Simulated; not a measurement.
Geometry relaxation, with input and output: Gd3Si2F (part 1 of 3)

The run: geometry relaxation of Gd3Si2F (6 atoms in the cell). Method and program: DFT PBE, scalar-relativistic, plane waves, PAW, spin-polarised.

The structure was made by a generator, so it may or may not be a known phase. Figures and captions count atoms from 1; the log counts them from 0 in places.

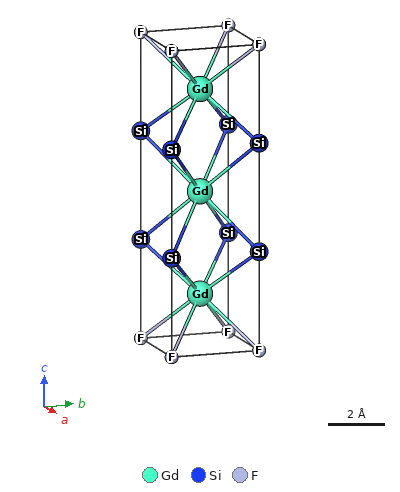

**Figure 1.** The starting structure (ball-and-stick view of the cell of the calculation, seen slightly off an axis).

## The input
```yaml
crystal:
  lattice:
    - [3.3350615538, 0.0, 0.0]
    - [0.0, 3.3350615538, 0.0]
    - [0.0, 0.0, 11.2743790453]
  atoms:
    - { symbol: Gd, position: [0.5, 0.5, 0.1656966884], spin: -7.79 }
    - { symbol: Gd, position: [0.5, 0.5, 0.8343033116], spin: -7.79 }
    - { symbol: Gd, position: [0.5, 0.5, 0.5], spin: 7.73 }
    - { symbol: Si, position: [0.0, 0.0, 0.32266724] }
    - { symbol: Si, position: [0.0, 0.0, 0.67733276] }
    - { symbol: F, position: [0.0, 0.0, 0.0] }
basis:
  ecutwfc: 420
kpoints:
  mp_grid: { grid: [12, 12, 4] }
hamiltonian:
  xc: pbe
scf:
  occupations: { method: gaussian, width: 0.1 }
output:
  forces: true
  stress: true
  eigenvalues: true
  populations: true
  write_density: true
  write_potential: true
  elf: true
  volumetric_format: npy
magnetization:
  spin_polarized: true
relax:
  adjacent_minimum: "off"
  f_tol: 0.01
  max_steps: 80
  cell: { stress_tol: 0.05 }
```

Machine: 1 thread of Intel Xeon (Granite Rapids), 12 GiB of memory available, shared host.

Launch command:
```bash
dft run input.yaml --threads 1 --pin off --max-ram 2560MiB --backend cpu --events-out ev --progress --plain --runs-dir out
```

## Log
```
Warning: where an SCF of this run starts from atoms to list the orders of its open shells, Gd (sites 0, 1, from 0) starts with -6.64 μB on its 4f shell and -0.64 μB on its 5d shell, in the place of the -7.79 μB that the deck gives it: its open shells can hold no more by Hund's first rule. To start from spheres of the given moment, type scf.initial_density.shell_occupations: []
Gd: projections on atomic orbitals take those of the free atom [Kr 4d10] 4f7 5s2 5p6 5d1 6s2, of charge +0.00 (hamiltonian.pseudopotentials.projection_atoms); the dataset's partial waves leave at most 2.5e-4 of an orbital's norm unspanned inside its sphere
Engine: dft, x86_64-unknown-linux-gnu
Pseudopotentials: kind: paw
Pseudopotential: Gd, paw, valence charge 18, recommended cutoff 420 eV (normal), Gd.paw
Pseudopotential: Si, paw, valence charge 4, recommended cutoff 420 eV (normal), Si.paw
Pseudopotential: F, paw, valence charge 7, recommended cutoff 420 eV (normal), F.paw
Functional definition: PBE
  parameter kappa = 0.804
  parameter beta = 0.06672455060314922
  exchange = pbe_x(kappa = kappa, mu = beta*pi^2/3)
  correlation = pbe_c(beta = beta)
Crystal: 6 atoms, lattice volume = 125.401 Å³
Basis set: ecut = 420 eV, 2477 PW (Γ), exchange–correlation on 48×48×160 points (8 copies of the dense FFT grid, shifted against one another)
Bands: 56, of which v1, the nominal top of the filled ones, is band 35 counted from 1 (34 counted from 0)
Symmetry: 16 space group operations
Space group: P4/mmm (ITA 123), of the structure as read, at distance tolerance 5.0e-5 Å
Magnetic group: BNS 123.339 (UNI 999), of the structure as read, at distance tolerance 5.0e-5 Å
k-points: 84 of 576
Non-local potential: Gd, projectors of the file, l = 0: 3, l = 1: 2, l = 2: 2, l = 3: 3
Non-local potential: Si, projectors of the file, l = 0: 2, l = 1: 2, l = 2: 2
Non-local potential: F, projectors of the file, l = 0: 2, l = 1: 2, l = 2: 1
PAW form: soft (Blöchl's): semilocal exchange-correlation on the pseudo side does not see the compensation charge
PAW one-centre angular grid: Gd, 590 points (default); XC on 64 Gauss nodes
PAW one-centre angular grid: Si, 110 points (default); XC on 64 Gauss nodes
PAW one-centre angular grid: F, 110 points (default); XC on 64 Gauss nodes
Initial density: superposition of atomic densities (chi_scale 0.1, normalization cell, long waves of neutral atoms (reshape's long-wave potential 4.86 eV rms, cloud 2.53 Å wide))
Starting moments: Σ|m| = 23.31 μB on 3 of 6 sites
Initial wavefunctions: pseudopotential atomic-orbital guess
Functional: x = pbe(κ = 0.804, μ = 0.2195149727645171), c = pbe(β = 0.06672455060314922)
SCF iter   1: F=—  HF=-30130.768925 eV  |F-HF|=—  |Δ(HF+E_count)|=         —  Δρ=2.15e-1 (↑2.15e-1 ↓2.15e-1)  dr2=6.67e2  dr2_m=1.15e-1  M=-7.034 μB ∫|m|=21.154 μB  β_m=0.30  ethr=3.10e-3  ⟨swp⟩=6.4  Hψ=39082  notcnv=0  defer=95
Mixer restart at iter 1: flushing history
preconditioner: auto → Kerker (q_TF=auto, 2.470 Å⁻¹)  [metal: Δε(μ)=0.005 eV  Ē_g=11.393 eV  σ=0.100 eV  W_gap=0.03  n_scr=28 (ndim 8)  ℏωp=26.3 eV  f_vac=0.000  D(μ)=6.79/eV (n_scr^D=66)]
spin=Collinear: Kerker preconditioning applied to the charge; magnetization (m = ρ↑ − ρ↓) channel mixes plain (no charge-response kernel on spin).
SCF iter   2: F=—  HF=-30083.215154 eV  |F-HF|=—  |Δ(HF+E_count)|=    4.76e1  Δρ=4.37e-2 (↑4.37e-2 ↓4.33e-2)  dr2=1.85e1  dr2_m=1.51e-1  M=-6.611 μB ∫|m|=21.007 μB  β_m=0.29  ethr=3.10e-3  ⟨swp⟩=4.9  Hψ=42713  notcnv=0  defer=1048
SCF iter   3: F=—  HF=-30082.334449 eV  |F-HF|=—  |Δ(HF+E_count)|=   8.81e-1  Δρ=2.28e-2 (↑2.28e-2 ↓2.27e-2)  dr2=1.45e1  dr2_m=1.04e-1  M=-6.634 μB ∫|m|=21.089 μB  β_m=0.44  ethr=3.10e-3  ⟨swp⟩=2.7  Hψ=18501  notcnv=0  defer=1004
SCF iter   4: F=—  HF=-30081.298138 eV  |F-HF|=—  |Δ(HF+E_count)|=    1.04e0  Δρ=2.10e-2 (↑2.10e-2 ↓2.05e-2)  dr2=8.93e0  dr2_m=1.94e-2  M=-6.809 μB ∫|m|=21.446 μB  β_m=0.55  ethr=3.10e-3  ⟨swp⟩=4.4  Hψ=21915  notcnv=0  defer=983
SCF iter   5: F=—  HF=-30080.281723 eV  |F-HF|=—  |Δ(HF+E_count)|=    1.02e0  Δρ=9.08e-3 (↑8.87e-3 ↓9.08e-3)  dr2=2.32e0  dr2_m=9.84e-3  M=-7.044 μB ∫|m|=21.803 μB  β_m=0.69  ethr=3.10e-3  ⟨swp⟩=4.8  Hψ=19227  notcnv=0  defer=1012
SCF iter   6: F=—  HF=-30079.971727 eV  |F-HF|=—  |Δ(HF+E_count)|=   3.10e-1  Δρ=6.39e-3 (↑6.34e-3 ↓6.39e-3)  dr2=1.76e-1  dr2_m=8.83e-3  M=-7.346 μB ∫|m|=22.193 μB  β_m=0.66  ethr=3.10e-3  ⟨swp⟩=5.2  Hψ=17560  notcnv=0  defer=1052
SCF iter   7: F=—  HF=-30080.019852 eV  |F-HF|=—  |Δ(HF+E_count)|=   4.81e-2  Δρ=3.97e-3 (↑3.72e-3 ↓3.97e-3)  dr2=3.47e-1  dr2_m=4.51e-4  M=-7.308 μB ∫|m|=22.130 μB  β_m=0.66  ethr=2.55e-4  ⟨swp⟩=4.1  Hψ=21114  notcnv=0  defer=1134
SCF iter   8: F=—  HF=-30079.988792 eV  |F-HF|=—  |Δ(HF+E_count)|=   3.11e-2  Δρ=2.36e-3 (↑2.31e-3 ↓2.36e-3)  dr2=1.42e-1  dr2_m=9.61e-5  M=-7.362 μB ∫|m|=22.179 μB  β_m=0.83  ethr=2.55e-4  ⟨swp⟩=2.6  Hψ=12649  notcnv=0  defer=1137
SCF iter   9: F=—  HF=-30079.972454 eV  |F-HF|=—  |Δ(HF+E_count)|=   1.63e-2  Δρ=1.40e-3 (↑1.40e-3 ↓1.37e-3)  dr2=4.22e-2  dr2_m=8.27e-5  M=-7.404 μB ∫|m|=22.212 μB  β_m=0.91  ethr=2.05e-4  ⟨swp⟩=2.5  Hψ=12329  notcnv=0  defer=1043
SCF iter  10: F=—  HF=-30079.966736 eV  |F-HF|=—  |Δ(HF+E_count)|=   5.72e-3  Δρ=5.71e-4 (↑4.75e-4 ↓5.71e-4)  dr2=3.31e-3  dr2_m=4.94e-5  M=-7.458 μB ∫|m|=22.249 μB  β_m=0.76  ethr=6.12e-5  ⟨swp⟩=2.9  Hψ=15946  notcnv=0  defer=1043
SCF iter  11: F=—  HF=-30079.966043 eV  |F-HF|=—  |Δ(HF+E_count)|=   6.92e-4  Δρ=2.61e-4 (↑2.61e-4 ↓2.36e-4)  dr2=3.20e-4  dr2_m=1.08e-5  M=-7.454 μB ∫|m|=22.245 μB  β_m=0.88  ethr=4.80e-6  ⟨swp⟩=2.2  Hψ=16531  notcnv=0  defer=1036
SCF iter  12: F=—  HF=-30079.966119 eV  |F-HF|=—  |Δ(HF+E_count)|=   7.51e-5  Δρ=1.83e-4 (↑1.69e-4 ↓1.83e-4)  dr2=1.44e-4  dr2_m=5.64e-6  M=-7.458 μB ∫|m|=22.248 μB  β_m=0.88  ethr=4.63e-7  ⟨swp⟩=2.1  Hψ=14811  notcnv=0  defer=1035
SCF iter  13: F=—  HF=-30079.966104 eV  |F-HF|=—  |Δ(HF+E_count)|=   1.45e-5  Δρ=4.72e-5 (↑4.67e-5 ↓4.72e-5)  dr2=1.06e-5  dr2_m=4.46e-7  M=-7.461 μB ∫|m|=22.250 μB  β_m=0.92  ethr=2.08e-7  ⟨swp⟩=2.0  Hψ=14064  notcnv=0  defer=1035
SCF iter  14: F=—  HF=-30079.966101 eV  |F-HF|=—  |Δ(HF+E_count)|=   2.66e-6  Δρ=1.90e-5 (↑1.86e-5 ↓1.90e-5)  dr2=1.27e-6  dr2_m=4.02e-8  M=-7.461 μB ∫|m|=22.251 μB  β_m=0.96  ethr=1.54e-8  ⟨swp⟩=2.1  Hψ=14609  notcnv=0  defer=1035
SCF iter  15: F=—  HF=-30079.966102 eV  |F-HF|=—  |Δ(HF+E_count)|=   4.93e-7  Δρ=1.05e-5 (↑1.05e-5 ↓8.35e-6)  dr2=3.84e-7  dr2_m=1.23e-8  M=-7.461 μB ∫|m|=22.251 μB  β_m=0.81  ethr=1.84e-9  ⟨swp⟩=2.1  Hψ=14948  notcnv=0  defer=1035
SCF iter  16: F=—  HF=-30079.966102 eV  |F-HF|=—  |Δ(HF+E_count)|=   8.56e-8  Δρ=2.95e-6 (↑2.95e-6 ↓2.37e-6)  dr2=4.64e-8  dr2_m=1.93e-9  M=-7.461 μB ∫|m|=22.251 μB  β_m=0.90  ethr=5.57e-10  ⟨swp⟩=2.0  Hψ=14599  notcnv=0  defer=1035
iter 17 did not close the SCF: its close was put off until two iterations running show no level that it waits for move by more than its bar (scf_convergence_deferred on its scf_iter line)
SCF iter  17: F=-30079.966102 eV  HF=-30079.966102 eV  |F-HF|=2.76e-8  |Δ(HF+E_count)|=   1.50e-8  Δρ=2.36e-6 (↑2.36e-6 ↓1.18e-6)  dr2=2.26e-8  dr2_m=1.10e-9  M=-7.461 μB ∫|m|=22.251 μB  β_m=0.81  ethr=6.73e-11  ⟨swp⟩=18.6  Hψ=81299  notcnv=0
iter 18 did not close the SCF: its close was put off until two iterations running show no level that it waits for move by more than its bar (scf_convergence_deferred on its scf_iter line)
SCF iter  18: F=-30079.966102 eV  HF=-30079.966102 eV  |F-HF|=3.78e-10  |Δ(HF+E_count)|=   2.02e-9  Δρ=3.89e-7 (↑3.76e-7 ↓3.89e-7)  dr2=5.90e-10  dr2_m=8.87e-11  M=-7.461 μB ∫|m|=22.251 μB  β_m=0.91  ethr=3.28e-11  ⟨swp⟩=6.1  Hψ=48596  notcnv=0
iter 19 did not close the SCF: its close was put off until two iterations running show no level that it waits for move by more than its bar (scf_convergence_deferred on its scf_iter line)
SCF iter  19: F=-30079.966102 eV  HF=-30079.966102 eV  |F-HF|=1.20e-10  |Δ(HF+E_count)|=  1.02e-10  Δρ=2.81e-7 (↑2.81e-7 ↓1.62e-7)  dr2=1.73e-10  dr2_m=3.31e-11  M=-7.461 μB ∫|m|=22.251 μB  β_m=0.95  ethr=1.00e-12  ⟨swp⟩=5.0  Hψ=42444  notcnv=0
SCF iter  20: F=-30079.966102 eV  HF=-30079.966102 eV  |F-HF|=8.00e-11  |Δ(HF+E_count)|=  1.46e-11  Δρ=1.73e-7 (↑1.73e-7 ↓6.17e-8)  dr2=6.88e-11  dr2_m=6.40e-12  M=-7.461 μB ∫|m|=22.251 μB  ethr=1.00e-12  ⟨swp⟩=5.0  Hψ=40323  notcnv=0
SCF 1 converged in 20 iterations: F = -30079.966102 eV  dr2 = 6.88e-11
  greatest PAW one-centre occupation: 0.999 electrons in one spin orbital (limit 2), on the Gd atom at site 1 (counted from 0), in its partial waves of l = 0
relax step   1: F+E_penalty+E_count = -30079.96610182 eV  Δ(F+E_penalty+E_count) = +0.000e0 eV  max|allowed force component| = 1.600e-1 eV/Å  Δτ_max = 0.0000 Å  P = -0.001 GPa  Ω = 125.401 Å³  (20 SCF iters, dr2 threshold 1.00e-7 eV, accepted)
Crystal: 6 atoms, lattice volume = 124.213 Å³
Basis set: ecut = 420 eV, 2479 PW (Γ), exchange–correlation on 48×48×160 points (8 copies of the dense FFT grid, shifted against one another)
Initial density: handed on by an earlier stage of this run
Starting moments: Σ|m| = 23.31 μB on 3 of 6 sites; this step starts from the density that it was given
Initial wavefunctions: those handed on with the density
iter 1 solved again at ethr=1.60e-3 eV; its pass at ethr=3.10e-3 eV (dr2=1.10e0 eV) is discarded
```

The PBE cell relaxation behind this (6 atoms in its input) took 6.8 min of wall time on one thread of Intel Xeon 6975P-C (Granite Rapids). The machine was shared, and the program was a development build.
